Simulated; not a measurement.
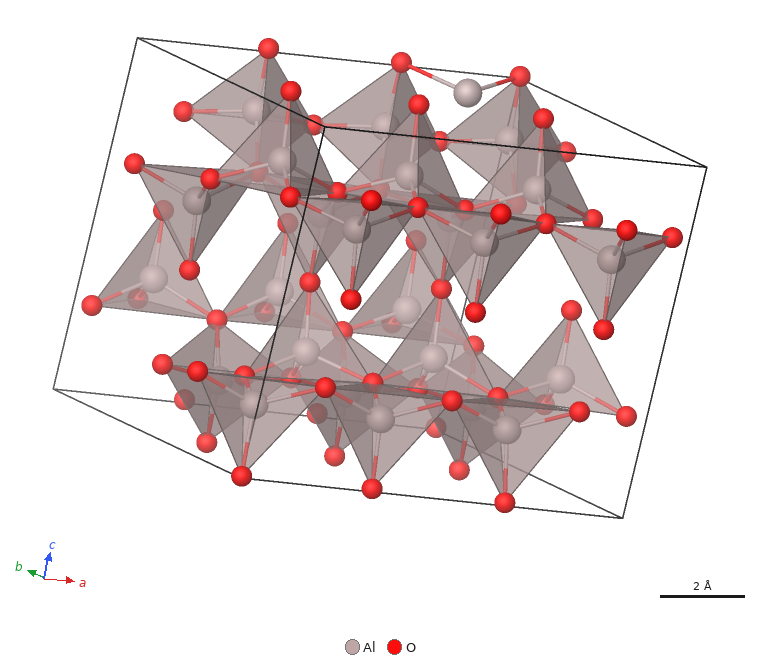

Fig. 1: The structure as given in the input (polyhedral view of the cell of the calculation, seen slightly off an axis; polyhedra are completed across the faces of the cell).

Al25O36 (charge +1): single-point calculation (part 1 of 3)

Al25O36 (defect cell, 61 atoms in the cell, total charge +1), computed with DFT PBE, scalar-relativistic, plane waves, PAW, spin-polarised.

The structure derives from a Materials Project entry.

Input file:
```yaml
crystal:
  lattice:
    - [0.0, 0.0, 9.359586]
    - [-9.227554, 0.0, -3.119862]
    - [4.613777, -9.563279, 0.0]
  atoms:
    - { symbol: Al, position: [0.0365096421, 0.5970690847, 0.642259348] }
    - { symbol: Al, position: [0.5361697297, 0.1085794654, 0.7047779181] }
    - { symbol: Al, position: [0.8694422682, 0.1059895637, 0.6951908135] }
    - { symbol: Al, position: [0.361390571, 0.5980622551, 0.6430307306] }
    - { symbol: Al, position: [0.7038374614, 0.6139554582, 0.6657616974] }
    - { symbol: Al, position: [0.2008688861, 0.1066724275, 0.7042333489] }
    - { symbol: Al, position: [0.9636807295, 0.3883124703, 0.2937268668] }
    - { symbol: Al, position: [0.4644726876, 0.8992511709, 0.3556170322] }
    - { symbol: Al, position: [0.7984198103, 0.8940859523, 0.3446408497] }
    - { symbol: Al, position: [0.2973996938, 0.3902461211, 0.2946585536] }
    - { symbol: Al, position: [0.6329865961, 0.4013984219, 0.3112463611] }
    - { symbol: Al, position: [0.1355232189, 0.8992893221, 0.3547943986] }
    - { symbol: Al, position: [0.9655688651, 0.9115598587, 0.8422537947] }
    - { symbol: Al, position: [0.4768979911, 0.4339671207, 0.8054060476] }
    - { symbol: Al, position: [0.811401075, 0.433529689, 0.8039259013] }
    - { symbol: Al, position: [0.3070208643, 0.9219605784, 0.8474124631] }
    - { symbol: Al, position: [0.6425245368, 0.9138770032, 0.8430599804] }
    - { symbol: Al, position: [0.1456005996, 0.4375179673, 0.808604415] }
    - { symbol: Al, position: [0.6874609159, 0.0687388138, 0.1986201319] }
    - { symbol: Al, position: [0.1930885033, 0.5783119504, 0.1533668177] }
    - { symbol: Al, position: [0.530276957, 0.5830805361, 0.1541021378] }
    - { symbol: Al, position: [0.0237396089, 0.0644960434, 0.1954500422] }
    - { symbol: Al, position: [0.3560597379, 0.0647421319, 0.1929668936] }
    - { symbol: Al, position: [0.8584434501, 0.5816983541, 0.1537520366] }
    - { symbol: O, position: [0.9894308007, 0.4665636395, 0.7318817117] }
    - { symbol: O, position: [0.5015053793, 0.9971519056, 0.8101320696] }
    - { symbol: O, position: [0.8329172737, 0.9970451757, 0.8019828776] }
    - { symbol: O, position: [0.3214682973, 0.4665641398, 0.7319596013] }
    - { symbol: O, position: [0.6490022361, 0.4500401307, 0.7234634833], spin: 0.2 }
    - { symbol: O, position: [0.1616670497, 0.9958509062, 0.8098226227] }
    - { symbol: O, position: [-0.0315155733, -0.0614493032, 0.0173812629], spin: 0.2 }
    - { symbol: O, position: [0.5213273949, 0.5527974562, -0.017181508], spin: 0.2 }
    - { symbol: O, position: [0.8451570006, 0.5476135024, -0.018249067], spin: 0.2 }
    - { symbol: O, position: [0.3187011859, -0.0434636854, 0.0174220829] }
    - { symbol: O, position: [0.6605739453, -0.053958802, 0.0196932416], spin: 0.2 }
    - { symbol: O, position: [0.1816965113, 0.5440797128, -0.0157415615] }
    - { symbol: O, position: [0.7567189891, 0.2802301159, 0.2450628766] }
    - { symbol: O, position: [0.2630155588, 0.7882525882, 0.280967667] }
    - { symbol: O, position: [0.5918540607, 0.7901431377, 0.2851121603] }
    - { symbol: O, position: [0.092880276, 0.2733198641, 0.2322223555] }
    - { symbol: O, position: [0.4290678743, 0.2801600591, 0.2483450264] }
    - { symbol: O, position: [0.9354055616, 0.7896691783, 0.2836975923] }
    - { symbol: O, position: [0.9158745044, 0.7114655711, 0.7050096542], spin: 0.2 }
    - { symbol: O, position: [0.4053154378, 0.2214405008, 0.7607527474] }
    - { symbol: O, position: [0.7416946733, 0.2202855159, 0.7537147955] }
    - { symbol: O, position: [0.2369924023, 0.7125027658, 0.71824884] }
    - { symbol: O, position: [0.5581300051, 0.7133097831, 0.705785623], spin: 0.2 }
    - { symbol: O, position: [0.0735882796, 0.2218115474, 0.7520381552] }
    - { symbol: O, position: [0.0008697712, 0.5067077243, 0.1955553291] }
    - { symbol: O, position: [0.5108802067, 0.0342403723, 0.2699190272] }
    - { symbol: O, position: [0.8491409781, 0.045803886, 0.2746176831] }
    - { symbol: O, position: [0.3381982579, 0.5074692156, 0.19544601] }
    - { symbol: O, position: [0.6701835664, 0.5111954825, 0.2032696335] }
    - { symbol: O, position: [0.179555688, 0.034841551, 0.2692271388] }
    - { symbol: O, position: [0.0072553071, 0.4971347364, 0.4673434809] }
    - { symbol: O, position: [0.4924858955, -0.0099168739, 0.5311305005] }
    - { symbol: O, position: [0.8301879638, -0.0110921208, 0.521255463] }
    - { symbol: O, position: [0.3238045522, 0.5004304579, 0.4680294425] }
    - { symbol: O, position: [0.6711767999, 0.5145400227, 0.4855526443] }
    - { symbol: O, position: [0.1667838987, -0.0108220365, 0.5303577359] }
    - { symbol: Al, position: [0.7553464599, 0.7704368023, 0.9880119949], spin: 0.07 }
magnetization:
  spin_polarized: true
total_charge: 1
basis:
  ecutwfc: 420
  fft_grid_basis: typed
kpoints:
  mp_grid: { grid: [2, 2, 1] }
hamiltonian:
  xc: pbe
scf:
  occupations: { method: gaussian, width: 0.05 }
output:
  forces: true
  stress: false
  eigenvalues: true
  bader: true
  write_density: true
  volumetric_format: npy
  populations: true
```

Launched with:
```bash
dft run input.yaml --threads 4 --pin off --max-ram 10240MiB --backend cpu --events-out ev --progress --plain --runs-dir out
```

Output:
```
Engine: dft, x86_64-unknown-linux-gnu
Pseudopotentials: kind: paw
Pseudopotential: Al, paw, valence charge 3, recommended cutoff 420 eV (normal), Al.paw
Pseudopotential: O, paw, valence charge 6, recommended cutoff 420 eV (normal), O.paw
Functional definition: PBE
  parameter kappa = 0.804
  parameter beta = 0.06672455060314922
  exchange = pbe_x(kappa = kappa, mu = beta*pi^2/3)
  correlation = pbe_c(beta = beta)
Crystal: 61 atoms, lattice volume = 825.943 Å³
Basis set: ecut = 420 eV, 16159 PW (Γ), exchange–correlation on 128×144×144 points (8 copies of the dense FFT grid, shifted against one another)
Bands: 207, of which v1, the nominal top of the filled ones, is band 145 counted from 1 (144 counted from 0)
Symmetry: 1 space group operations
Space group: P1 (ITA 1), of the structure as read, at distance tolerance 9.4e-5 Å
Magnetic group: BNS 1.1 (UNI 1), of the structure as read, at distance tolerance 9.4e-5 Å
k-points: 4
Non-local potential: Al, projectors of the file, l = 0: 2, l = 1: 2, l = 2: 1
Non-local potential: O, projectors of the file, l = 0: 2, l = 1: 2, l = 2: 1
PAW form: soft (Blöchl's): semilocal exchange-correlation on the pseudo side does not see the compensation charge
PAW one-centre angular grid: Al, 110 points (default); XC on 64 Gauss nodes
PAW one-centre angular grid: O, 110 points (default); XC on 64 Gauss nodes
Initial density: superposition of atomic densities (chi_scale 0.1, normalization cell, long waves kept (reshape's long-wave potential 0.23 eV rms))
Starting moments: Σ|m| = 1.47 μB on 8 of 61 sites
Initial wavefunctions: pseudopotential atomic-orbital guess
Functional: x = pbe(κ = 0.804, μ = 0.2195149727645171), c = pbe(β = 0.06672455060314922)
SCF iter   1: F=—  HF=-33990.992209 eV  |F-HF|=—  |Δ(HF+E_count)|=         —  Δρ=6.38e-2 (↑5.98e-2 ↓6.38e-2)  dr2=1.35e2  dr2_m=1.93e-1  M=0.000 μB ∫|m|=0.263 μB  β_m=0.30  ethr=3.10e-3  ⟨swp⟩=6.0  Hψ=7024  notcnv=0  defer=125
preconditioner: auto → Resta (q_TF=auto, 2.292 Å⁻¹)  ε∞=2.8  [insulator: Δε(μ)=1.749 eV  Ē_g=16.369 eV  σ=0.050 eV  W_gap=1.00  n_scr=168 (ndim 8)  ℏωp=22.0 eV  f_vac=0.042  D(μ)=0.00/eV (n_scr^D=0)  ε∞_Penn≈2.8]
spin=Collinear: Resta preconditioning applied to the charge; magnetization (m = ρ↑ − ρ↓) channel mixes plain (no charge-response kernel on spin).
SCF iter   2: F=—  HF=-33958.934363 eV  |F-HF|=—  |Δ(HF+E_count)|=    3.21e1  Δρ=2.63e-2 (↑2.43e-2 ↓2.63e-2)  dr2=2.59e1  dr2_m=1.01e-1  M=0.000 μB ∫|m|=0.221 μB  β_m=0.30  ethr=3.10e-3  ⟨swp⟩=3.0  Hψ=3154  notcnv=0  defer=454
SCF iter   3: F=—  HF=-33953.175550 eV  |F-HF|=—  |Δ(HF+E_count)|=    5.76e0  Δρ=1.58e-2 (↑1.58e-2 ↓1.52e-2)  dr2=4.31e0  dr2_m=5.46e-2  M=0.000 μB ∫|m|=0.180 μB  β_m=0.30  ethr=3.10e-3  ⟨swp⟩=2.0  Hψ=2890  notcnv=0  defer=454
SCF iter   4: F=—  HF=-33952.776567 eV  |F-HF|=—  |Δ(HF+E_count)|=   3.99e-1  Δρ=3.25e-3 (↑2.78e-3 ↓3.25e-3)  dr2=2.29e-1  dr2_m=2.95e-2  M=0.000 μB ∫|m|=0.142 μB  β_m=0.30  ethr=1.49e-3  ⟨swp⟩=3.6  Hψ=2188  notcnv=0  defer=454
SCF iter   5: F=—  HF=-33952.844355 eV  |F-HF|=—  |Δ(HF+E_count)|=   6.78e-2  Δρ=2.06e-3 (↑2.03e-3 ↓2.06e-3)  dr2=5.19e-2  dr2_m=1.65e-2  M=0.000 μB ∫|m|=0.114 μB  β_m=0.30  ethr=7.88e-5  ⟨swp⟩=2.4  Hψ=2363  notcnv=0  defer=456
SCF iter   6: F=—  HF=-33952.893284 eV  |F-HF|=—  |Δ(HF+E_count)|=   4.89e-2  Δρ=1.36e-3 (↑1.36e-3 ↓1.36e-3)  dr2=1.67e-2  dr2_m=9.27e-3  M=0.000 μB ∫|m|=0.089 μB  β_m=0.30  ethr=1.79e-5  ⟨swp⟩=2.5  Hψ=1956  notcnv=0  defer=456
SCF iter   7: F=—  HF=-33952.919919 eV  |F-HF|=—  |Δ(HF+E_count)|=   2.66e-2  Δρ=8.65e-4 (↑8.50e-4 ↓8.65e-4)  dr2=1.67e-3  dr2_m=5.28e-3  M=0.000 μB ∫|m|=0.070 μB  β_m=0.30  ethr=5.76e-6  ⟨swp⟩=2.0  Hψ=2110  notcnv=0  defer=456
Mixer restart at iter 7: flushing history
spin-set hold released at iteration 7 (site moments contracting): the magnetisation degrees of freedom join the quasi-Newton model from the next iteration; the mixer history was flushed
SCF iter   8: F=—  HF=-33952.921569 eV  |F-HF|=—  |Δ(HF+E_count)|=   1.65e-3  Δρ=6.54e-4 (↑6.38e-4 ↓6.54e-4)  dr2=9.09e-4  dr2_m=3.02e-3  M=0.000 μB ∫|m|=0.056 μB  β_m=0.65  ethr=5.77e-7  ⟨swp⟩=2.4  Hψ=1750  notcnv=0  defer=456
SCF iter   9: F=—  HF=-33952.924293 eV  |F-HF|=—  |Δ(HF+E_count)|=   2.72e-3  Δρ=9.21e-5 (↑9.21e-5 ↓7.70e-5)  dr2=1.40e-4  dr2_m=2.18e-5  M=0.000 μB ∫|m|=0.009 μB  β_m=0.62  ethr=3.13e-7  ⟨swp⟩=2.0  Hψ=2347  notcnv=0  defer=456
SCF iter  10: F=—  HF=-33952.924327 eV  |F-HF|=—  |Δ(HF+E_count)|=   3.36e-5  Δρ=3.34e-5 (↑3.34e-5 ↓3.13e-5)  dr2=3.63e-5  dr2_m=2.61e-6  M=0.000 μB ∫|m|=0.005 μB  β_m=0.65  ethr=4.82e-8  ⟨swp⟩=2.0  Hψ=2307  notcnv=0  defer=456
SCF iter  11: F=—  HF=-33952.923831 eV  |F-HF|=—  |Δ(HF+E_count)|=   4.96e-4  Δρ=1.47e-5 (↑1.39e-5 ↓1.47e-5)  dr2=1.03e-5  dr2_m=3.56e-7  M=0.000 μB ∫|m|=0.003 μB  β_m=0.64  ethr=1.25e-8  ⟨swp⟩=2.1  Hψ=2769  notcnv=0  defer=456
SCF iter  12: F=—  HF=-33952.923836 eV  |F-HF|=—  |Δ(HF+E_count)|=   4.80e-6  Δρ=4.89e-6 (↑4.35e-6 ↓4.89e-6)  dr2=8.69e-7  dr2_m=3.11e-8  M=0.000 μB ∫|m|=0.003 μB  β_m=0.82  ethr=3.56e-9  ⟨swp⟩=2.0  Hψ=1999  notcnv=0  defer=456
SCF iter  13: F=—  HF=-33952.923837 eV  |F-HF|=—  |Δ(HF+E_count)|=   1.00e-6  Δρ=3.79e-6 (↑3.79e-6 ↓2.93e-6)  dr2=3.04e-7  dr2_m=5.58e-9  M=0.000 μB ∫|m|=0.003 μB  β_m=0.73  ethr=3.00e-10  ⟨swp⟩=2.0  Hψ=2189  notcnv=0  defer=456
SCF iter  14: F=—  HF=-33952.923837 eV  |F-HF|=—  |Δ(HF+E_count)|=   1.59e-8  Δρ=1.36e-6 (↑8.48e-7 ↓1.36e-6)  dr2=2.82e-8  dr2_m=2.62e-9  M=0.000 μB ∫|m|=0.003 μB  β_m=0.71  ethr=3.45e-11  ⟨swp⟩=16.4  Hψ=10790  notcnv=0
SCF iter  15: F=—  HF=-33952.923837 eV  |F-HF|=—  |Δ(HF+E_count)|=   5.05e-9  Δρ=3.76e-7 (↑3.59e-7 ↓3.76e-7)  dr2=1.67e-9  dr2_m=6.62e-10  M=0.000 μB ∫|m|=0.003 μB  β_m=0.83  ethr=9.73e-12  ⟨swp⟩=3.0  Hψ=3548  notcnv=0
SCF iter  16: F=-33952.923837 eV  HF=-33952.923837 eV  |F-HF|=6.98e-10  |Δ(HF+E_count)|=   2.62e-9  Δρ=2.22e-7 (↑2.10e-7 ↓2.22e-7)  dr2=1.05e-9  dr2_m=4.13e-11  M=0.000 μB ∫|m|=0.003 μB  ethr=1.00e-12  ⟨swp⟩=2.0  Hψ=2848  notcnv=0
SCF 1 converged in 16 iterations: F = -33952.923837 eV  dr2 = 1.05e-9
  greatest PAW one-centre occupation: 0.863 electrons in one spin orbital (limit 2), on the O atom at site 30 (counted from 0), in its partial waves of l = 0
```

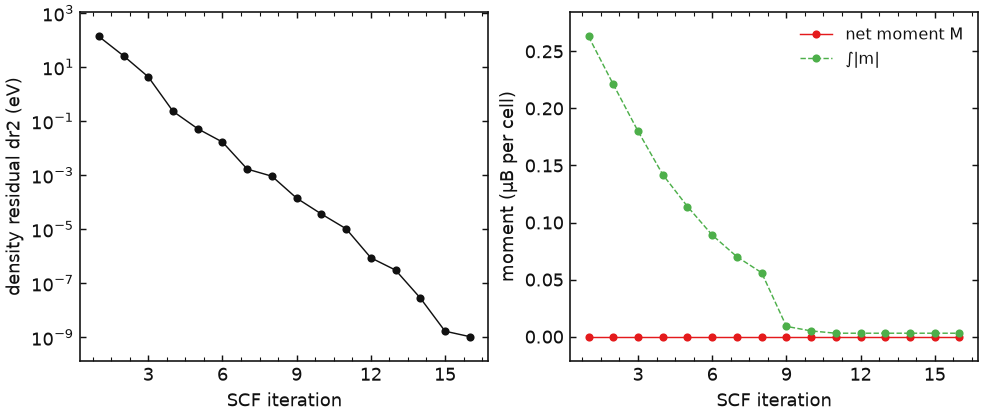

Fig. 2: Convergence of the self-consistent field: density residual dr2 and magnetic moment against the SCF iteration. The residual falls at every step. The net moment stays at 0.0 μB per cell, and ∫|m| falls to zero.

```
SCF converged after 16 iterations
Magnetization: 0.0000 μB (145.0000 up, 145.0000 down)
Absolute magnetization: 0.0030 μB (∫|ρ↑−ρ↓|, with the PAW one-centre terms)
Spin contamination: 0.0000 ħ² per cell (⟨S²⟩ above its minimum at these occupations)
Per-site moments (μB) at R_I (Å): [(-1.5444574587871628e-6, 0.6918269480433596), (2.0265236886292148e-7, 0.6957288706528021), (-8.329235830319497e-7, 0.6956583441164712), (-1.5547790135241712e-6, 0.6917044766626806), (-7.5837213719449055e-6, 0.7117834131101782), (1.1123898486338834e-7, 0.6959814448167494), (1.9979259185170177e-8, 0.690574201340562), (8.181566546849063e-7, 0.6925288698399971), (9.155497060317013e-7, 0.6971600287989421), (2.458943951379186e-8, 0.6908973336092845), (3.347134240045865e-7, 0.6946941339992034), (8.238359419790221e-7, 0.6926360424424297), (-1.1191053329723014e-6, 0.7286885071518002), (1.3707798322554511e-6, 0.709440787206417), (1.1951198670643078e-6, 0.7081984172134108), (5.0376312917519344e-8, 0.6975918949062375), (-1.3403433216735162e-6, 0.7293854770165604), (-2.8702094387799286e-8, 0.6965925246930635), (-2.2889775535182916e-6, 0.7191242524465005), (2.7829583707444483e-8, 0.6940616736277889), (-5.640052426207562e-7, 0.707796496119114), (-2.3096049878866265e-6, 0.7181981834068468), (6.110368334041453e-8, 0.6968702223024027), (-5.247241559984774e-7, 0.706748209785703), (1.0647988032527586e-6, 0.7521092889714561), (1.214160647250038e-6, 0.7503321936032608), (-2.9438269115370686e-5, 0.7478706193798516), (1.1311961863171298e-6, 0.752183867777678), (-7.61150077419995e-5, 0.7523896918659178), (1.2365262810114005e-6, 0.7492900265400331), (8.461193952249688e-6, 0.7181981834068468), (9.289373650279767e-5, 0.707796496119114), (8.72462778494353e-5, 0.706748209785703), (9.023974855172705e-7, 0.6968702223024027), (7.892082237561548e-6, 0.7191242524465005), (3.5350711143159982e-6, 0.6940616736277889), (3.759410401185038e-7, 0.7396884773647686), (1.1954581547572454e-6, 0.7502043719120253), (2.686346489127343e-5, 0.7457079030061032), (-7.541266270918914e-8, 0.7392499412970117), (6.515003230685911e-7, 0.7472271956447966), (2.689463493410587e-5, 0.7463265229961413), (-8.310947576135277e-5, 0.7327174663625275), (1.5821092341411963e-6, 0.745097854952584), (-5.56596954301376e-8, 0.7430318163843073), (-1.5953471691393934e-6, 0.7508137294995104), (-8.77672993349527e-5, 0.7326929081772569), (-7.785073298851216e-7, 0.7474864714499072), (1.2147952164256129e-6, 0.7459595873290861), (-3.133045764317304e-7, 0.7460686064075771), (3.782898112420057e-5, 0.7545130023705224), (1.2308107472370492e-6, 0.7459651718953311), (5.941324362285972e-6, 0.7550511477055919), (-4.25229278536401e-7, 0.7470806757685206), (-2.6620476008506553e-6, 0.690574201340562), (1.5361577371085563e-6, 0.6925288698399971), (-1.0081941088605543e-7, 0.6956583441164712), (-3.4620461815193665e-6, 0.6908973336092845), (-1.8672431127969675e-7, 0.6946941339992034), (1.6056080726067545e-6, 0.6926360424424297), (7.709754926153004e-5, 0.8499261485979933)]
Free energy (F): -33952.923837 eV
Harris-Foulkes:  -33952.923837 eV  (|F-HF|=6.98e-10)
Internal energy: -33952.923837 eV  (E = F + TS)
E sigma→0 (E₀):  -33952.923837 eV
Fermi energy:    5.313206 eV
--- Per-component energies (eV) ---
  E_band       = -1052.242878
  E_kinetic    = 6995.959066
  E_local      = -17869.927860  (includes V_loc(G=0)·N_el)
  E_nonlocal   = 1968.698682
  E_hartree    = 6695.565611
  E_xc         = -3668.021801
  E_vxc        = -4135.794098  (∫ρ·V_xc dr)
  E_paw        = -17397.643256  (= ΣΔE_a)
  E_vpaw       = -1402.402035  (= ΣTr[D̂ρ^β])
  E_aug_tail   = 0.090652  (compensation charges beyond the density's cutoff)
  E_ewald      = -10677.644929
  E_smearing   = -0.000000  (= −TS)
  E_closure    = -0.000000  (closes the sum)
  E_deformation_potential = 11.858882  (in the stress; not in F)
  Σ components = -33952.923837   (vs F -33952.923837, Δ=0.00e0)
--- Forces (eV/Å), atoms counted from 1 ---
  atom   1  Al     0.17719491     0.17156737     0.36621042
  atom   2  Al     0.06505934     0.07152768    -0.05437615
  atom   3  Al    -0.26914134     0.12526767     0.08710807
  atom   4  Al     0.19708620     0.20390405    -0.36499070
  atom   5  Al     0.31998315     1.43004091     0.00034465
  atom   6  Al    -0.04758504     0.06477335    -0.03114670
  atom   7  Al    -0.12993364    -0.06646679     0.04744545
  atom   8  Al    -0.13154598    -0.21406592    -0.39847038
  atom   9  Al    -0.00517105    -1.45724275     0.00871294
  atom  10  Al     0.01638829    -0.06104335     0.04788478
  atom  11  Al     0.19620443    -0.08830032    -0.09232625
  atom  12  Al    -0.14857781    -0.23689851     0.39085305
  atom  13  Al    -0.91306967     0.27025910     0.91634872
  atom  14  Al     0.38343767     0.37431034    -0.34396456
  atom  15  Al     0.33709230     0.35425214     0.33539421
  atom  16  Al     0.00590429    -0.01965436    -0.00991692
  atom  17  Al    -0.89744788     0.27332719    -0.89361828
  atom  18  Al     0.02484798     0.01434228     0.01130254
  atom  19  Al    -0.52861793    -0.36461219    -0.54317743
  atom  20  Al     0.00937238     0.01222831     0.01590975
  atom  21  Al     0.90038109    -0.21158201    -0.70579555
  atom  22  Al    -0.57368727    -0.36836716     0.56022742
  atom  23  Al    -0.06474356     0.02133568    -0.00758939
  atom  24  Al     0.86373703    -0.20859870     0.68110644
  atom  25  O     -0.04225118    -0.09113903    -0.21013418
  atom  26  O      0.12501858    -0.05575568     0.19401628
  atom  27  O      0.79341593    -0.24641259    -0.02606204
  atom  28  O     -0.05096069    -0.10855637     0.20429345
  atom  29  O     -0.60281901    -0.42692698     0.01518167
  atom  30  O      0.14922912    -0.05923747    -0.17752758
  atom  31  O      0.62755457     0.13187940    -0.58165014
  atom  32  O     -0.53022743    -0.46545118     0.45821305
  atom  33  O     -0.50684583    -0.44043027    -0.43910013
  atom  34  O      0.01026133    -0.00520765    -0.00049053
  atom  35  O      0.60696400     0.13314277     0.54346535
  atom  36  O      0.00017853    -0.01094916    -0.00307112
  atom  37  O      0.14429042     0.08357683     0.05758558
  atom  38  O      0.00138019     0.02397082    -0.00123435
  atom  39  O     -0.15191891     0.67751267     0.87472925
  atom  40  O      0.19361416     0.07771942    -0.11522571
  atom  41  O     -0.02638695     0.00667834     0.06236130
  atom  42  O     -0.14101367     0.67523984    -0.87594491
  atom  43  O      0.02635390    -0.68316323    -0.94351073
  atom  44  O     -0.14035881    -0.09123833     0.07429102
  atom  45  O     -0.07917469    -0.09469609     0.00401223
  atom  46  O     -0.02789366    -0.02304216    -0.00145442
  atom  47  O      0.02563807    -0.69510307     0.95048382
  atom  48  O      0.06549232    -0.00766480    -0.08138206
  atom  49  O     -0.11796472     0.04922515    -0.16855839
  atom  50  O      0.06463750     0.09100103     0.24722890
  atom  51  O      0.79035373     0.70769005    -0.01967220
  atom  52  O     -0.13992992     0.05205235     0.15019412
  atom  53  O     -0.53988837     0.18875066     0.02452009
  atom  54  O      0.06820244     0.10051134    -0.23651169
```

Time and hardware: the run behind this (61 atoms in its input) needed 3 min of wall time on 4 threads of AMD EPYC 9R14 (Zen 4), with a peak memory of 3.5 GiB. The host was shared, and the program was a development build.
